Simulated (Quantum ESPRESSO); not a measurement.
# CdS (Hawleyite): functionals and potentials for phonons, part 2 of 4

Wanted: the same phonon run on CdS (Hawleyite) at several levels.

Quantum ESPRESSO 7.5; DFT LDA, scalar-relativistic, plane waves, GBRV ultrasoft pseudopotentials.

So far. Step 4 (Relaxation): Little changed from the start: no atom moved by 0.005 Å and no cell edge by 0.1 %. Step 5 (Ground state): The cell stands at -0.021 GPa, close enough for phonons.

## (6) Linear response at Γ

At q = 0 one unit cell holds all displacements; symmetry groups them into irreducible representations that are solved one by one. The response to a field gives ε∞ and the Born charges, which polar modes need.

Input file ph.in:

```
phonons
&INPUTPH
  prefix = 'x'
  outdir = './tmp'
  fildyn = 'g.dyn'
  tr2_ph = 1.0d-18
  epsil  = .true.
/
0.000000000000 0.000000000000 0.000000000000
```

The run is started by

```sh
$ OMP_NUM_THREADS=1 mpirun -n 4 ph.x -nk 4 -in ph.in > ph.out
```

Output:

```text
[banners, grids, parts of the stress and lines that vanish by symmetry left out]
[banner, memory and clock lines left out]
Program PHONON v.7.5

     ./tmp/x.save/

     IMPORTANT: XC functional enforced from input :
     Exchange-correlation= PZ
                           (   1   1   0   0   0   0   0)
     Any further DFT definition will be discarded
     Please, verify this is what you really want

     G-vector sticks info

     Check: negative core charge=   -0.000002

     negative rho (up, down):  2.144E-02 0.000E+00
     Reading collected, re-writing distributed wavefunctions in ./tmp/

     Number and degeneracy of irreps per q-point
       N         xq(1)         xq(2)         xq(3)   N irreps
       1   0.000000000   0.000000000   0.000000000       2
        3   3

     Calculation of q =    0.0000000   0.0000000   0.0000000

     phonons

     bravais-lattice index     =            0
     lattice parameter (alat)  =       7.6994  a.u.
     unit-cell volume          =     322.7393 (a.u.)^3
     number of atoms/cell      =            2
     number of atomic types    =            2
     kinetic-energy cut-off    =      40.0000  Ry
     charge density cut-off    =     240.0000  Ry
     convergence threshold     =      1.0E-18
     beta                      =       0.7000
     number of iterations used =            4
     Exchange-correlation= PZ
                           (   1   1   0   0   0   0   0)

     celldm(1)=    7.69938  celldm(2)=    0.00000  celldm(3)=    0.00000
     celldm(4)=    0.00000  celldm(5)=    0.00000  celldm(6)=    0.00000

     crystal axes: (cart. coord. in units of alat)
               a(1) = ( -0.7071  0.0000  0.7071 )
               a(2) = (  0.0000  0.7071  0.7071 )
               a(3) = ( -0.7071  0.7071  0.0000 )

     reciprocal axes: (cart. coord. in units 2 pi/alat)
               b(1) = ( -0.7071 -0.7071  0.7071 )
               b(2) = (  0.7071  0.7071  0.7071 )
               b(3) = ( -0.7071  0.7071 -0.7071 )

     Atoms inside the unit cell:

     Cartesian axes

     site n.  atom      mass           positions (alat units)
        1  Cd    112.4140   tau(    1) = (    0.00000    0.00000    0.00000  )
        2  S      32.0600   tau(    2) = (   -0.35355    0.35355    0.35355  )

     Computing dynamical matrix for
                    q = (   0.0000000   0.0000000   0.0000000 )

     25 Sym.Ops. (with q -> -q+G )

     G cutoff =  360.3817  (  20179 G-vectors)     FFT grid: ( 40, 40, 40)
     G cutoff =  240.2545  (  11017 G-vectors)  smooth grid: ( 32, 32, 32)
     number of k points=    29
                       cart. coord. in units 2pi/alat
        k(    1) = (   0.0000000   0.0000000   0.0000000), wk =   0.0039062
        k(    2) = (  -0.0883883   0.0883883  -0.0883883), wk =   0.0312500
        k(    3) = (  -0.1767767   0.1767767  -0.1767767), wk =   0.0312500
        [... further k-points left out ...]

     PseudoPot. # 1 for Cd read from file:
     ./pseudo/Cd.upf
     Pseudo is Ultrasoft + core correction, Zval = 12.0
     Using radial grid of  889 points,  6 beta functions with:
                l(1) =   0
                l(2) =   0
                l(3) =   1
                l(4) =   1
                l(5) =   2
                l(6) =   2
     Q(r) pseudized with  6 coefficients,  rinner =    1.000   1.000   1.000
                                                       1.000   1.000

     PseudoPot. # 2 for S  read from file:
     ./pseudo/S.upf
     Pseudo is Ultrasoft + core correction, Zval =  6.0
     Using radial grid of  907 points,  6 beta functions with:
                l(1) =   0
                l(2) =   0
                l(3) =   1
                l(4) =   1
                l(5) =   2
                l(6) =   2
     Q(r) pseudized with  8 coefficients,  rinner =    1.300   1.300   1.300
                                                       1.300   1.300

     Mode symmetry, T_d (-43m)  point group:

     Electric field:
     Dielectric constant
     Born effective charges as d Force / d E

     Atomic displacements:
     There are    2 irreducible representations

     Representation     1      3 modes -  To be done

     Representation     2      3 modes -  To be done

     Alpha used in Ewald sum =   2.4000

     negative rho (up, down):  2.144E-02 0.000E+00

     Electric Fields Calculation

      iter #   1   av.it.:   8.4
      thresh= 1.000E-02 alpha_mix =  0.700 |ddv_scf|^2 =  1.944E-07

      iter #   2   av.it.:  16.7
      thresh= 4.409E-05 alpha_mix =  0.700 |ddv_scf|^2 =  1.737E-08

      iter #   3   av.it.:  16.1
      thresh= 1.318E-05 alpha_mix =  0.700 |ddv_scf|^2 =  2.006E-10

      iter #   4   av.it.:  16.4
      thresh= 1.416E-06 alpha_mix =  0.700 |ddv_scf|^2 =  7.793E-12

      iter #   5   av.it.:  16.3
      thresh= 2.792E-07 alpha_mix =  0.700 |ddv_scf|^2 =  5.639E-13

      iter #   6   av.it.:  16.3
      thresh= 7.509E-08 alpha_mix =  0.700 |ddv_scf|^2 =  3.309E-15

      iter #   7   av.it.:  16.5
      thresh= 5.753E-09 alpha_mix =  0.700 |ddv_scf|^2 =  7.233E-17

      iter #   8   av.it.:  16.7
      thresh= 8.504E-10 alpha_mix =  0.700 |ddv_scf|^2 =  3.711E-19

     End of electric fields calculation

          Dielectric constant in cartesian axis

          (       7.676866540       0.000000000      -0.000000000 )
          (       0.000000000       7.676866540      -0.000000000 )
          (      -0.000000000       0.000000000       7.676866540 )

          Effective charges (d Force / dE) in cartesian axis without acoustic sum rule applied (asr)

           atom    1  Cd    Mean Z*:        2.18226
      Ex  (        2.18226       -0.00000        0.00000 )
      Ey  (       -0.00000        2.18226        0.00000 )
      Ez  (       -0.00000       -0.00000        2.18226 )
           atom    2  S     Mean Z*:       -2.20129
      Ex  (       -2.20129       -0.00000        0.00000 )
      Ey  (        0.00000       -2.20129       -0.00000 )
      Ez  (       -0.00000       -0.00000       -2.20129 )

          Effective charges Sum: Mean:       -0.01903
             -0.01903        0.00000       -0.00000
             -0.00000       -0.01903       -0.00000
              0.00000       -0.00000       -0.01903

          Effective charges (d Force / dE) in cartesian axis with asr applied:
           atom    1  Cd    Mean Z*:        2.19178
      E*x (        2.19178       -0.00000        0.00000 )
      E*y (       -0.00000        2.19178        0.00000 )
      E*z (        0.00000        0.00000        2.19178 )
           atom    2  S     Mean Z*:       -2.19178
      E*x (       -2.19178        0.00000       -0.00000 )
      E*y (        0.00000       -2.19178       -0.00000 )
      E*z (       -0.00000       -0.00000       -2.19178 )

     Representation #   1 modes #   1   2   3

     Self-consistent Calculation

      iter #   1   av.it.:   7.1
      thresh= 1.000E-02 alpha_mix =  0.700 |ddv_scf|^2 =  1.721E-07

      iter #   2   av.it.:  17.0
      thresh= 4.148E-05 alpha_mix =  0.700 |ddv_scf|^2 =  2.158E-08

      iter #   3   av.it.:  16.6
      thresh= 1.469E-05 alpha_mix =  0.700 |ddv_scf|^2 =  2.209E-10

      iter #   4   av.it.:  16.9
      thresh= 1.486E-06 alpha_mix =  0.700 |ddv_scf|^2 =  6.766E-12

      iter #   5   av.it.:  16.8
      thresh= 2.601E-07 alpha_mix =  0.700 |ddv_scf|^2 =  1.891E-13

      iter #   6   av.it.:  16.9
      thresh= 4.349E-08 alpha_mix =  0.700 |ddv_scf|^2 =  8.108E-16

[...]
End of self-consistent calculation

     Convergence has been achieved

     Representation #   2 modes #   4   5   6

     Self-consistent Calculation

[...]
iter #   2   av.it.:  16.7
      thresh= 1.333E-04 alpha_mix =  0.700 |ddv_scf|^2 =  2.569E-07

      iter #   3   av.it.:  16.8
      thresh= 5.069E-05 alpha_mix =  0.700 |ddv_scf|^2 =  2.882E-10

      iter #   4   av.it.:  17.5
      thresh= 1.698E-06 alpha_mix =  0.700 |ddv_scf|^2 =  1.232E-11

      iter #   5   av.it.:  17.6
      thresh= 3.509E-07 alpha_mix =  0.700 |ddv_scf|^2 =  2.409E-13

      iter #   6   av.it.:  17.2
      thresh= 4.908E-08 alpha_mix =  0.700 |ddv_scf|^2 =  7.267E-16

      iter #   7   av.it.:  17.5
      thresh= 2.696E-09 alpha_mix =  0.700 |ddv_scf|^2 =  1.848E-17

      iter #   8   av.it.:  17.2
      thresh= 4.299E-10 alpha_mix =  0.700 |ddv_scf|^2 =  2.536E-19

     End of self-consistent calculation

     Convergence has been achieved

     Number of q in the star =    1
     List of q in the star:
          1   0.000000000   0.000000000   0.000000000

          Dielectric constant in cartesian axis

          (       7.676866540       0.000000000      -0.000000000 )
          (       0.000000000       7.676866540      -0.000000000 )
          (      -0.000000000       0.000000000       7.676866540 )

          Effective charges (d Force / dE) in cartesian axis without acoustic sum rule applied (asr)

           atom    1  Cd    Mean Z*:        2.18226
      Ex  (        2.18226       -0.00000        0.00000 )
      Ey  (       -0.00000        2.18226        0.00000 )
      Ez  (       -0.00000       -0.00000        2.18226 )
           atom    2  S     Mean Z*:       -2.20129
      Ex  (       -2.20129       -0.00000        0.00000 )
      Ey  (        0.00000       -2.20129       -0.00000 )
      Ez  (       -0.00000       -0.00000       -2.20129 )

          Effective charges Sum: Mean:       -0.01903
             -0.01903        0.00000       -0.00000
             -0.00000       -0.01903       -0.00000
              0.00000       -0.00000       -0.01903

          Effective charges (d Force / dE) in cartesian axis with asr applied:
           atom    1  Cd    Mean Z*:        2.19178
      E*x (        2.19178       -0.00000        0.00000 )
      E*y (       -0.00000        2.19178        0.00000 )
      E*z (        0.00000        0.00000        2.19178 )
           atom    2  S     Mean Z*:       -2.19178
      E*x (       -2.19178        0.00000       -0.00000 )
      E*y (        0.00000       -2.19178       -0.00000 )
      E*z (       -0.00000       -0.00000       -2.19178 )

     Diagonalizing the dynamical matrix

     q = (    0.000000000   0.000000000   0.000000000 )

 **************************************************************************
     freq (    1) =      -0.241877 [THz] =      -8.068164 [cm-1]
     freq (    2) =      -0.241877 [THz] =      -8.068164 [cm-1]
     freq (    3) =      -0.241877 [THz] =      -8.068164 [cm-1]
     freq (    4) =       7.349610 [THz] =     245.156617 [cm-1]
     freq (    5) =       7.349610 [THz] =     245.156617 [cm-1]
     freq (    6) =       7.349610 [THz] =     245.156617 [cm-1]
 **************************************************************************

     Mode symmetry, T_d (-43m)  point group:

     freq (   1-   3) =         -8.1  [cm-1]   --> T_2  G_15 P_4   I+R
     freq (   4-   6) =        245.2  [cm-1]   --> T_2  G_15 P_4   I+R
```

Elapsed: 69 s, on 4 MPI ranks of Arm Neoverse V1, shared host; 4.6 min of CPU time.

Numbers from this step:

* miss of the charge sum rule: 0.01903 e
* largest acoustic frequency at the zone centre before the sum rule: -8.07 cm⁻¹
* highest optical zone-centre mode (no LO-TO term): 245.2 cm⁻¹
* lowest optical zone-centre mode: 245.2 cm⁻¹
* mean high-frequency dielectric constant: 7.677
* largest Born charge in size (third of the trace): 2.201 e

Born charge (rows field, columns displacement), before the sum rule (e), principal values of the symmetric part by kind of site:

```csv
atom,atoms with these values,low,middle,high,mean
Cd1,1,2.18,2.18,2.18,2.18
S2,1,-2.20,-2.20,-2.20,-2.20
```

In full for Cd1:

```
2.18 0.00 0.00
0.00 2.18 0.00
0.00 0.00 2.18
```

High-frequency dielectric tensor:

```
7.68 0.00 0.00
0.00 7.68 0.00
0.00 0.00 7.68
```

The acoustic modes at Γ come out as far as 8.1 cm⁻¹ from zero, where they should vanish, a small numerical error; the Born charges miss their sum rule by 0.019 e, which is good.

## (7) Zone-centre analysis

A rigid shift of the crystal must cost nothing, but grids and finite bases break this; the acoustic sum rule is imposed before the matrix is diagonalised again. With Born charges the intensities follow, and the static dielectric tensor.

Input file dynmat.in:

```
&INPUT
  fildyn = 'g.dyn'
  asr    = 'simple'
  fileig = 'dynmat.eig'
  lperm  = .true.
/
```

The run is started by

```sh
$ dynmat.x -in dynmat.in > dynmat.out
```

Output:

```text
[banner, memory and clock lines left out]
Program DYNMAT v.7.5

     Reading Dynamical Matrix from file g.dyn
     ...Force constants read
     ...epsilon and Z* read
     A direction for q was not specified:TO-LO splitting will be absent

     Polarizability (A^3 units)
     multiply by 0.310018 for Clausius-Mossotti correction
        25.410786    0.000000   -0.000000
         0.000000   25.410786    0.000000
        -0.000000   -0.000000   25.410786

     IR activities are in (D/A)^2/amu units

# mode   [cm-1]    [THz]      IR
    1     -0.00   -0.0000    0.0000
    2     -0.00   -0.0000    0.0000
    3     -0.00   -0.0000    0.0000
    4    245.28    7.3534    4.4429
    5    245.28    7.3534    4.4429
    6    245.28    7.3534    4.4429

Electronic dielectric permittivity tensor (relative, adimensional)
         7.676867    0.000000   -0.000000
         0.000000    7.676867    0.000000
        -0.000000   -0.000000    7.676867

 ... with zone-center polar mode contributions
        10.970185    0.000000    0.000000
        -0.000000   10.970185   -0.000000
         0.000000   -0.000000   10.970185
```

Elapsed: 0.45 s, on 1 thread.

This step gave:

```
highest optical zone-centre mode (no LO-TO term) : 245.3 cm⁻¹
lowest optical zone-centre mode                  : 245.3 cm⁻¹
mean static dielectric constant                  : 10.97
```

Unit eigenvectors of the mass-weighted matrix after the sum rule; no LO-TO term. Modes at Γ, with each element's share of the kinetic energy:

```csv
mode,frequency (cm⁻¹),symmetry,Cd %,S %
1,0.0,acoustic,78,22
2,0.0,acoustic,78,22
3,0.0,acoustic,78,22
4,245.3,T2,22,78
5,245.3,T2,22,78
6,245.3,T2,22,78
```

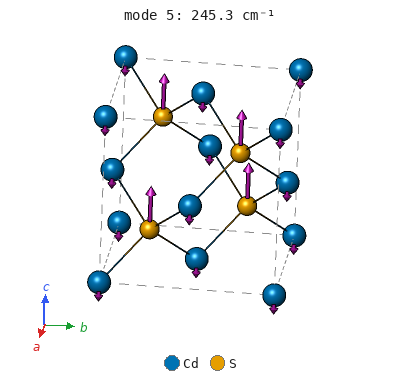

Displacement patterns of mode 5 at Γ; arrows are exaggerated. Bonds to atoms that aren't drawn are left out. Some periodic images of atoms are drawn too.

Degenerate modes summed, no LO-TO term. Infrared lines, with heights relative to the strongest:

```csv
position (cm⁻¹),lines merged,label,"IR intensity, relative"
245,3,T2,100
```

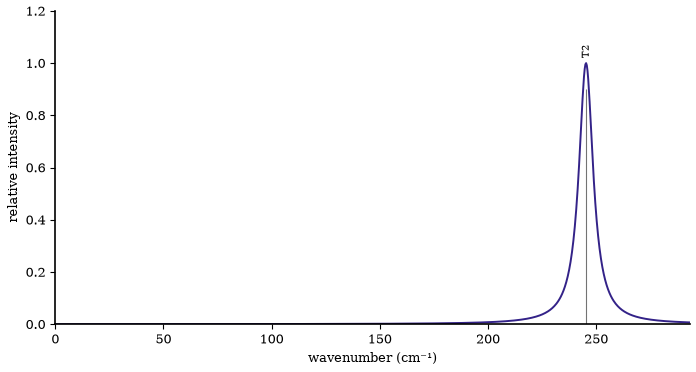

The infrared spectrum, broadened with Lorentzians of width 8 cm⁻¹; bars mark the lines.

Static dielectric tensor (ions relaxed, fixed cell):

```
10.97  0.00  0.00
 0.00 10.97  0.00
 0.00  0.00 10.97
```

The rule moves no optical mode by more than 0.2 cm⁻¹.

## (8) Modes along a direction of q (1 0 0)

A longitudinal polar mode sets up a macroscopic field that stiffens it; the term hangs on the direction from which q goes to zero.

Input file dynmat.in:

```
&INPUT
  fildyn = 'g.dyn'
  asr    = 'simple'
  fileig = 'dynmat.eig'
  q(1)   = 1.0
  q(2)   = 0.0
  q(3)   = 0.0
/
```

The run is started by

```sh
$ dynmat.x -in dynmat.in > dynmat.out
```

Output:

```text
[banner, memory and clock lines left out]
Program DYNMAT v.7.5

     Reading Dynamical Matrix from file g.dyn
     ...Force constants read
     ...epsilon and Z* read

     Polarizability (A^3 units)
     multiply by 0.310018 for Clausius-Mossotti correction
        25.410786    0.000000   -0.000000
         0.000000   25.410786    0.000000
        -0.000000   -0.000000   25.410786

     IR activities are in (D/A)^2/amu units

# mode   [cm-1]    [THz]      IR
    1     -0.00   -0.0000    0.0000
    2     -0.00   -0.0000    0.0000
    3      0.00    0.0000    0.0000
    4    245.28    7.3534    4.4429
    5    245.28    7.3534    4.4429
    6    293.21    8.7902    4.4429
```

It took 0.45 s on 1 thread.

Read from the output:

- highest mode moved by the LO-TO term: 293.2 cm⁻¹

Zone-centre frequencies as printed; negative means imaginary. Modes:

```csv
mode,frequency (cm⁻¹)
1,0
2,0
3,0
4,245.3
5,245.3
6,293.2
```

The field moves one mode, from 245 to 293 cm⁻¹; the others stay.

## (9) Relaxing the cell and atoms, PBE, GBRV ultrasoft

The potential files change with the level, under the same file names as before.

This step: DFT PBE, scalar-relativistic, plane waves, GBRV ultrasoft pseudopotentials (Quantum ESPRESSO 7.5).

Input file relax.in:

```
&CONTROL
  calculation   = 'vc-relax'
  prefix        = 'x'
  outdir        = './tmp'
  pseudo_dir    = './pseudo'
  tprnfor       = .true.
  tstress       = .true.
  forc_conv_thr = 2.0d-05
  etot_conv_thr = 1.0d-07
  nstep         = 40
/
&SYSTEM
  ibrav       = 0
  nat         = 2
  ntyp        = 2
  ecutwfc     = 48
  ecutrho     = 288.0
  occupations = 'fixed'
  nbnd        = 11
/
&ELECTRONS
  conv_thr         = 1.0d-11
  mixing_beta      = 0.7
  electron_maxstep = 100
/
&IONS
/
&CELL
  press_conv_thr = 0.2
/
ATOMIC_SPECIES
 Cd    112.4140  Cd.upf
 S      32.0600  S.upf
CELL_PARAMETERS angstrom
    -2.880990076    0.000000000    2.880990076
     0.000000000    2.880990076    2.880990076
    -2.880990076    2.880990076    0.000000000
ATOMIC_POSITIONS crystal
 Cd     0.000000000   0.000000000   0.000000000
 S      0.250000000   0.250000000   0.250000000
K_POINTS automatic
 8 8 8 0 0 0
```

The run is started by

```sh
$ OMP_NUM_THREADS=1 mpirun -n 4 pw.x -nk 4 -in relax.in > relax.out
```

Output:

```text
[banners, grids, parts of the stress and lines that vanish by symmetry left out]
[banner, memory and clock lines left out]
Program PWSCF v.7.5

[...]
kinetic-energy cutoff     =      48.0000  Ry
     charge density cutoff     =     288.0000  Ry
     scf convergence threshold =      1.0E-11
[...]
energy convergence thresh.=      1.0E-07
     force convergence thresh. =      2.0E-05
     press convergence thresh. =      2.0E-01
     Exchange-correlation=  SLA  PW   PBX  PBC
                           (   1   4   3   4   0   0   0)
[...]
24 Sym. Ops. (no inversion) found
[...]
number of k points=    29
[...]
End of self-consistent calculation
[...]
highest occupied, lowest unoccupied level (ev):     6.1154    7.3044
!    total energy              =    -138.91162246 Ry
[...]
convergence has been achieved in  11 iterations
[...]
kinetic-energy cutoff     =      48.0000  Ry
     charge density cutoff     =     288.0000  Ry
     scf convergence threshold =      1.0E-13
[...]
press convergence thresh. =      2.0E-01
     Exchange-correlation=  SLA  PW   PBX  PBC
                           (   1   4   3   4   0   0   0)
[...]
24 Sym. Ops. (no inversion) found
[...]
number of k points=    29
[...]
End of self-consistent calculation
[...]
highest occupied, lowest unoccupied level (ev):     4.9793    5.9824
!    total energy              =    -138.91718050 Ry
[...]
convergence has been achieved in  17 iterations
[...]
atom    1 type  1   force =     0.00000000    0.00000000   -0.00000000
     atom    2 type  2   force =    -0.00000000   -0.00000000    0.00000000
     Total force =     0.000000     Total SCF correction =     0.000000
[...]
total   stress  (Ry/bohr**3)                   (kbar)     P=       -1.73
[...]
XML data file, charge density, pseudopotentials, collected wavefunctions
```

Run time: 37 s. Hardware: 4 MPI ranks; 2.5 min of CPU time.

The steps of the relaxation:

```csv
step,energy less that of the first step (eV),largest force (eV/Å),pressure (GPa),volume (Å³)
1,0.0000,0.0000,5.64,47.83
2,-0.0398,0.0000,3.59,49.21
3,-0.0649,0.0000,1.62,50.77
4,-0.0722,0.0000,0.14,52.13
5,-0.0722,0.0000,0.01,52.26
6,-0.0722,0.0000,0.00,52.27
7,-0.0756,0.0000,-0.17,52.27
```

```csv
"conventional cell, symmetrised",before,after,change
a (Å),5.762,5.935,+3.0 %
b (Å),5.762,5.935,+3.0 %
c (Å),5.762,5.935,+3.0 %
volume (Å³/atom),23.91,26.13,+9.3 %
```

Final coordinates:

```
Cd S
1.0
    -2.96761    0.00000    2.96761
     0.00000    2.96761    2.96761
    -2.96761    2.96761    0.00000
Cd S
1 1
Direct
  0.00000 0.00000 0.00000
  0.25000 0.25000 0.25000
```

Numbers from this step:

- volume per atom: 26.13 Å³
- pressure: -0.1730 GPa
- gap on the k-mesh: 1.003 eV

The volume changes by +9.3 % from the cell with which this run began.

[end of part 2 of 4]

[Host names and launcher messages were left out of these logs when they were recorded.]

[Logs are printed without paths, hosts, clocks, repeated set-up lines and the standing remarks that a program may print on its own settings, such as how far it seeks lower states.]

[Hosts, paths, dates, database ids (printed as entryN), source tags and the programs' standing remarks are cut or masked in the printed files.]
